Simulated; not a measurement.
# YbAl2Ge2: single-point calculation

System: YbAl2Ge2 (P-3m1, 5 atoms in the cell).
Method: DFT r2SCAN, scalar-relativistic, plane waves, PAW, no spin polarisation.

The structure derives from an entry of the Crystallography Open Database. It belongs to a series of runs on one base structure; here: states of the whole zone by energy, transport at constant relaxation time.

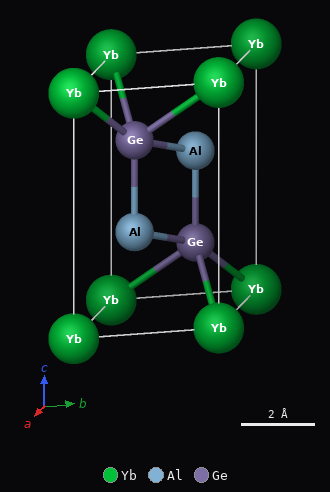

Figure 1. The structure (ball-and-stick view of the cell of the calculation, seen slightly off an axis). Near neighbours in the crystal (not all of them lie inside the picture): Yb has 6 Ge at 3.03 Å; Al has 4 Ge at 2.53 to 2.64 Å; Ge has 4 Al at 2.53 to 2.64 Å and 3 Yb at 3.03 Å.

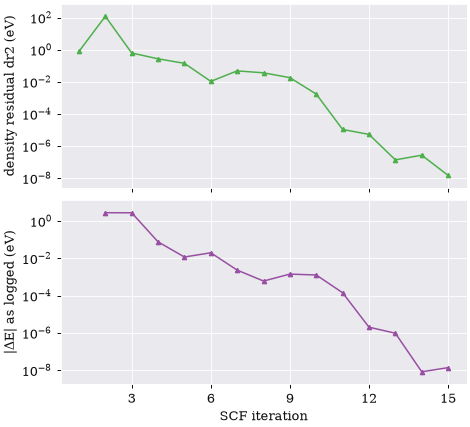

Figure 2. Convergence of the self-consistent field: density residual dr2 and size of the energy change against the SCF iteration. The residual falls unevenly and jumps up by a factor of two or more 2 times on the way down.

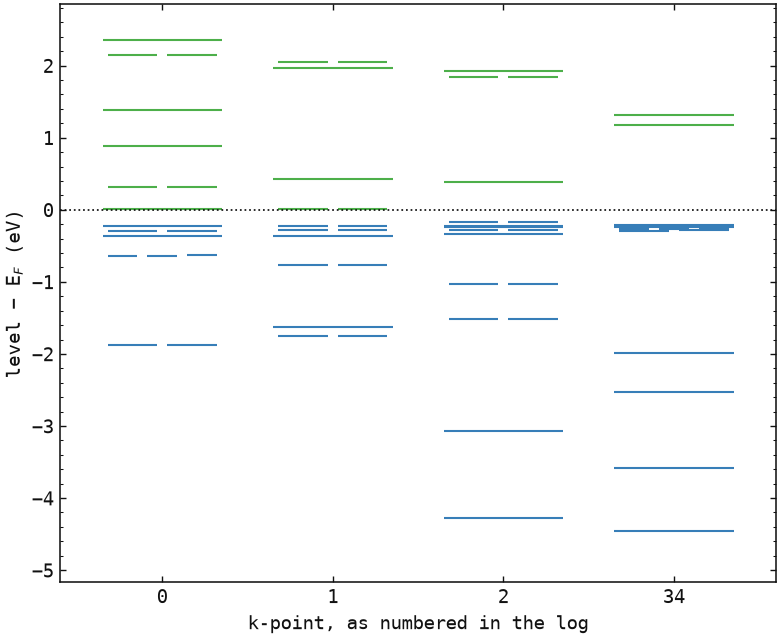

Figure 3. Kohn–Sham levels near the Fermi level (dotted) at the few k-points that the log prints; levels within 0.02 eV of each other stand side by side. The system is metallic on the full mesh.

The input that produced these results follows, with the program's output.

## Input
```yaml
crystal:
  lattice:
    - [4.1789999892, -1.0e-10, 0.0]
    - [-2.0894999946, 3.6191201531, 0.0]
    - [0.0, 0.0, 7.0690001007]
  atoms:
    - { symbol: Yb, position: [0.0, 0.0, 0.0] }
    - { symbol: Al, position: [0.3333333333, 0.6666666667, 0.6323] }
    - { symbol: Al, position: [0.6666666667, 0.3333333333, 0.3677] }
    - { symbol: Ge, position: [0.3333333333, 0.6666666667, 0.2585] }
    - { symbol: Ge, position: [0.6666666667, 0.3333333333, 0.7415] }
basis:
  ecutwfc: 500
  ecutrho_ratio: 4
kpoints:
  mp_grid: { grid: [8, 8, 4] }
hamiltonian:
  xc: r2scan
scf:
  occupations: { method: gaussian, width: 0.05 }
output:
  forces: true
  stress: true
  eigenvalues: true
  states_by_energy: { minimum_broadening: 0.05 }
```

Launch command:
```bash
dft run input.yaml --threads 8 --pin off --max-ram 15360MiB --backend cpu --events-out ev --progress --plain --runs-dir out
```

## Log
```
Engine: dft, aarch64-unknown-linux-gnu
Pseudopotentials: kind: paw
Pseudopotential: Yb, paw, valence charge 24, recommended cutoff 500 eV (meta_gga), Yb.paw
Pseudopotential: Al, paw, valence charge 3, recommended cutoff 500 eV (meta_gga), Al.paw
Pseudopotential: Ge, paw, valence charge 14, recommended cutoff 500 eV (meta_gga), Ge.paw
Functional definition: r2SCAN
  parameter k0 = 0.174
  parameter k1 = 0.065
  parameter a1 = 4.9479
  exchange = r2scan_x(k0 = k0, k1 = k1, a1 = a1)
  correlation = r2scan_c
Crystal: 5 atoms, lattice volume = 106.914 Å³
Basis set: ecut = 500 eV, 2695 PW (Γ), exchange–correlation on 128×128×216 points (64 copies of the dense FFT grid, shifted against one another)
Bands: 35, of which v1, the nominal top of the filled ones, is band 29 counted from 1 (28 counted from 0)
Symmetry: 12 space group operations
Space group: P-3m1 (ITA 164), of the structure as read, at distance tolerance 4.7e-5 Å
k-points: 35 of 256
Non-local potential: Yb, projectors of the file, l = 0: 3, l = 1: 2, l = 2: 2, l = 3: 3
Non-local potential: Al, projectors of the file, l = 0: 2, l = 1: 2, l = 2: 1
Non-local potential: Ge, projectors of the file, l = 0: 2, l = 1: 2, l = 2: 3, l = 3: 1
PAW form: soft (Blöchl's): semilocal exchange-correlation on the pseudo side does not see the compensation charge
PAW frozen core: Yb, regenerated for the run's functional (the file was generated under x = pbe(κ = 0.804, μ = 0.2195149727645171), c = pbe(β = 0.06672455060314922))
PAW frozen core: Al, regenerated for the run's functional (the file was generated under x = pbe(κ = 0.804, μ = 0.2195149727645171), c = pbe(β = 0.06672455060314922))
PAW frozen core: Ge, regenerated for the run's functional (the file was generated under x = pbe(κ = 0.804, μ = 0.2195149727645171), c = pbe(β = 0.06672455060314922))
PAW one-centre angular grid: Yb, 2702 points (default); XC on 160 Gauss nodes
PAW one-centre angular grid: Al, 302 points (default); XC on 160 Gauss nodes
PAW one-centre angular grid: Ge, 590 points (default); XC on 160 Gauss nodes
Initial density: superposition of atomic densities (neutral atoms: chi_scale 0, normalization atom), corrected by the library's trained network
Initial wavefunctions: pseudopotential atomic-orbital guess
Functional: x = r2scan, c = r2scan; τ floored in thin density (d = 2e-4 eV/Å³)
SCF iter   1: F=—  HF=-23495.025552 eV  |F-HF|=—  |Δ(HF+E_count)|=         —  Δρ=2.65e-2  dr2=7.91e-1  dr2_τ=1.80e-2  ethr=1.77e-3  ⟨swp⟩=7.3  Hψ=5528  notcnv=0
preconditioner: auto → Resta (q_TF=auto, 2.464 Å⁻¹)  ε∞=3.8  [insulator: Δε(μ)=0.122 eV  Ē_g=16.012 eV  σ=0.050 eV  W_gap=0.57  n_scr=22 (ndim 8)  ℏωp=26.9 eV  f_vac=0.006  D(μ)=1.39/eV (n_scr^D=2)  ε∞_Penn≈3.8]
SCF iter   2: F=—  HF=-23497.828237 eV  |F-HF|=—  |Δ(HF+E_count)|=    2.80e0  Δρ=3.28e-1  dr2=1.22e2  dr2_τ=2.47e-2  ethr=1.36e-3  ⟨swp⟩=5.0  Hψ=3457  notcnv=0  defer=46  recentre
preconditioner: auto → Kerker (q_TF=auto, 2.464 Å⁻¹)  [metal: Δε(μ)=0.004 eV  Ē_g=15.424 eV  σ=0.050 eV  W_gap=0.05  n_scr=22 (ndim 8)  ℏωp=26.9 eV  f_vac=0.006  D(μ)=46.86/eV (n_scr^D=1286)]
SCF iter   3: F=—  HF=-23495.057106 eV  |F-HF|=—  |Δ(HF+E_count)|=    2.77e0  Δρ=2.38e-2  dr2=6.31e-1  dr2_τ=6.16e-3  ethr=1.36e-3  ⟨swp⟩=5.3  Hψ=3681  notcnv=0  defer=17
SCF iter   4: F=—  HF=-23494.980457 eV  |F-HF|=—  |Δ(HF+E_count)|=   7.66e-2  Δρ=1.54e-2  dr2=2.74e-1  dr2_τ=3.93e-4  ethr=1.09e-3  ⟨swp⟩=2.0  Hψ=1644  notcnv=0  defer=28
SCF iter   5: F=—  HF=-23494.968639 eV  |F-HF|=—  |Δ(HF+E_count)|=   1.18e-2  Δρ=1.14e-2  dr2=1.43e-1  dr2_τ=3.60e-5  ethr=4.72e-4  ⟨swp⟩=1.6  Hψ=1208  notcnv=0  defer=41
SCF iter   6: F=—  HF=-23494.948736 eV  |F-HF|=—  |Δ(HF+E_count)|=   1.99e-2  Δρ=3.13e-3  dr2=1.08e-2  dr2_τ=1.97e-5  ethr=2.46e-4  ⟨swp⟩=2.9  Hψ=1664  notcnv=0  defer=45
SCF iter   7: F=—  HF=-23494.951073 eV  |F-HF|=—  |Δ(HF+E_count)|=   2.34e-3  Δρ=6.37e-3  dr2=4.84e-2  dr2_τ=2.00e-5  ethr=1.87e-5  ⟨swp⟩=2.1  Hψ=2669  notcnv=0  defer=45
SCF iter   8: F=—  HF=-23494.950467 eV  |F-HF|=—  |Δ(HF+E_count)|=   6.07e-4  Δρ=5.60e-3  dr2=3.67e-2  dr2_τ=7.28e-6  ethr=1.87e-5  ⟨swp⟩=1.0  Hψ=1180  notcnv=0  defer=45
SCF iter   9: F=—  HF=-23494.949037 eV  |F-HF|=—  |Δ(HF+E_count)|=   1.43e-3  Δρ=3.94e-3  dr2=1.83e-2  dr2_τ=3.01e-6  ethr=1.87e-5  ⟨swp⟩=1.0  Hψ=1180  notcnv=0  defer=45
SCF iter  10: F=—  HF=-23494.947756 eV  |F-HF|=—  |Δ(HF+E_count)|=   1.28e-3  Δρ=1.20e-3  dr2=1.74e-3  dr2_τ=5.70e-7  ethr=1.87e-5  ⟨swp⟩=1.0  Hψ=1180  notcnv=0  defer=45
SCF iter  11: F=—  HF=-23494.947614 eV  |F-HF|=—  |Δ(HF+E_count)|=   1.43e-4  Δρ=7.87e-5  dr2=1.08e-5  dr2_τ=9.73e-8  ethr=3.00e-6  ⟨swp⟩=1.0  Hψ=1180  notcnv=0  defer=45
SCF iter  12: F=—  HF=-23494.947616 eV  |F-HF|=—  |Δ(HF+E_count)|=   2.04e-6  Δρ=7.25e-5  dr2=5.34e-6  dr2_τ=5.64e-8  ethr=1.86e-8  ⟨swp⟩=2.0  Hψ=2198  notcnv=0  defer=45
SCF iter  13: F=—  HF=-23494.947617 eV  |F-HF|=—  |Δ(HF+E_count)|=   9.66e-7  Δρ=1.20e-5  dr2=1.38e-7  dr2_τ=1.04e-8  ethr=9.21e-9  ⟨swp⟩=2.9  Hψ=2308  notcnv=0  defer=45
SCF iter  14: F=—  HF=-23494.947617 eV  |F-HF|=—  |Δ(HF+E_count)|=   8.29e-9  Δρ=1.49e-5  dr2=2.70e-7  dr2_τ=3.24e-10  ethr=1.72e-10  ⟨swp⟩=11.5  Hψ=6581  notcnv=0
SCF iter  15: F=-23494.947617 eV  HF=-23494.947617 eV  |F-HF|=1.11e-8  |Δ(HF+E_count)|=   1.38e-8  Δρ=3.09e-6  dr2=1.49e-8  dr2_τ=7.09e-11  ethr=1.72e-10  ⟨swp⟩=3.2  Hψ=5419  notcnv=0
SCF 1 converged in 15 iterations: F = -23494.947617 eV  dr2 = 1.49e-8
  greatest PAW one-centre occupation: 0.998 electrons in one spin orbital (limit 2), on the Ge atom at site 4 (counted from 0), in its partial waves of l = 2
NSCF: frozen V_eff on 8 k-points
SCF converged after 15 iterations
Free energy (F): -23494.947617 eV
Harris-Foulkes:  -23494.947617 eV  (|F-HF|=1.11e-8)
Internal energy: -23494.944659 eV  (E = F + TS)
E sigma→0 (E₀):  -23494.946138 eV
Entropy (-TS):   -0.002958 eV (-0.592 meV/atom)
Fermi energy:    9.797411 eV
--- Per-component energies (eV) ---
  E_band       = -268.269364
  E_kinetic    = 625.855004
  E_local      = -12329.790208  (includes V_loc(G=0)·N_el)
  E_nonlocal   = 1402.914671
  E_hartree    = 5487.328495
  E_xc         = -374.185674
  E_vxc        = -429.347361  (∫ρ·V_xc dr)
  E_paw        = -12376.894802  (= ΣΔE_a)
  E_vpaw       = -536.720594  (= ΣTr[D̂ρ^β])
  E_aug_tail   = 0.000033  (compensation charges beyond the density's cutoff)
  E_vtau       = 24.172326  (kinetic-family band-sum trace: ∫τ·v_τ [+ j·A + Jᵃ·Aᵃ] dr)
  E_ewald      = -5928.729635
  E_core_change = -1.442541  (= ΣΔE_core)
  E_smearing   = -0.002958  (= −TS)
  E_closure    = 0.000000  (closes the sum)
  Σ components = -23494.947617   (vs F -23494.947617, Δ=0.00e0)
--- Forces (eV/Å), atoms counted from 1 ---
  atom   1  Yb     0.00000000    -0.00000000     0.00000000
  atom   2  Al    -0.00000000     0.00000000    -0.03852632
  atom   3  Al    -0.00000000    -0.00000000     0.03852632
  atom   4  Ge     0.00000000     0.00000000     0.00125783
  atom   5  Ge     0.00000000     0.00000000    -0.00125783
  max |Σ_I F_I| component: 1.39e-17 eV/Å
--- Stress (GPa, compression-positive) ---
       -0.747078       0.000000       0.000000
        0.000000      -0.747078       0.000000
        0.000000       0.000000      -3.148492
  P = ⅓ Tr σ = -1.5475 GPa (-15.475 kbar)
--- Band table (eV; the first three rows and the last of 35) ---
  k-point 0: bands = ["-43.2994", "-15.1386", "-15.1386", "-15.1279", "-14.9950", "-14.9950", "-14.9869", "-14.9740", "-14.9671", "-14.9671", "-14.9667", "-14.9667", "-14.8828", "-14.8828", "-2.1300", "-0.0578", "3.7255", "7.9186", "7.9186", "9.1516", "9.1516", "9.1707", "9.4395", "9.5070", "9.5070", "9.5759", "9.8041", "10.1159", "10.1159", "10.6781", "11.1863", "11.9473", "11.9473", "12.1514", "12.6961"]
  k-point 1: bands = ["-43.2994", "-15.1392", "-15.1392", "-15.1278", "-14.9938", "-14.9938", "-14.9867", "-14.9745", "-14.9672", "-14.9672", "-14.9665", "-14.9665", "-14.8837", "-14.8837", "-1.9982", "-0.4029", "4.4041", "8.0515", "8.0515", "8.1686", "9.0294", "9.0294", "9.4318", "9.5101", "9.5101", "9.5759", "9.5776", "9.8052", "9.8052", "10.2197", "11.7709", "11.8409", "11.8409", "12.8799", "12.8799"]
  k-point 2: bands = ["-43.2994", "-15.1398", "-15.1398", "-15.1276", "-14.9925", "-14.9925", "-14.9865", "-14.9750", "-14.9672", "-14.9672", "-14.9663", "-14.9663", "-14.8845", "-14.8845", "-1.8103", "-0.7674", "5.5147", "6.7340", "8.2790", "8.2790", "8.7659", "8.7659", "9.4619", "9.5129", "9.5129", "9.5518", "9.5759", "9.6272", "9.6272", "10.1850", "11.6438", "11.6438", "11.7261", "13.8290", "13.8290"]
  k-point 34: bands = ["-43.2971", "-15.1888", "-15.1515", "-15.1487", "-14.9913", "-14.9832", "-14.9830", "-14.9786", "-14.9729", "-14.9661", "-14.9654", "-14.9370", "-14.9136", "-14.8958", "0.0994", "0.4971", "3.6217", "3.8346", "5.3402", "6.2103", "7.2660", "7.8057", "9.5053", "9.5108", "9.5287", "9.5304", "9.5438", "9.5636", "9.5924", "10.9748", "11.1190", "12.8205", "13.6676", "13.8350", "14.3108"]
```

## Key numbers

| quantity | value |
| --- | --- |
| outcome | converged |
| space group (tolerance 0.01 Å) | P-3m1 (164) |
| electrons treated | 58 |
| free energy | −23494.9476 eV |
| Fermi energy | 9.797 eV |
| gap on the k-point mesh | none (metallic) |
| pressure | −1.55 GPa |
| largest force (length of the vector) | 0.039 eV/Å |
| hardware | 8 threads of Arm Neoverse V2, 24 GiB of memory available, shared host |
| wall time | 3.2 min (CPU time 25 min) |
| peak memory | 1.7 GiB |
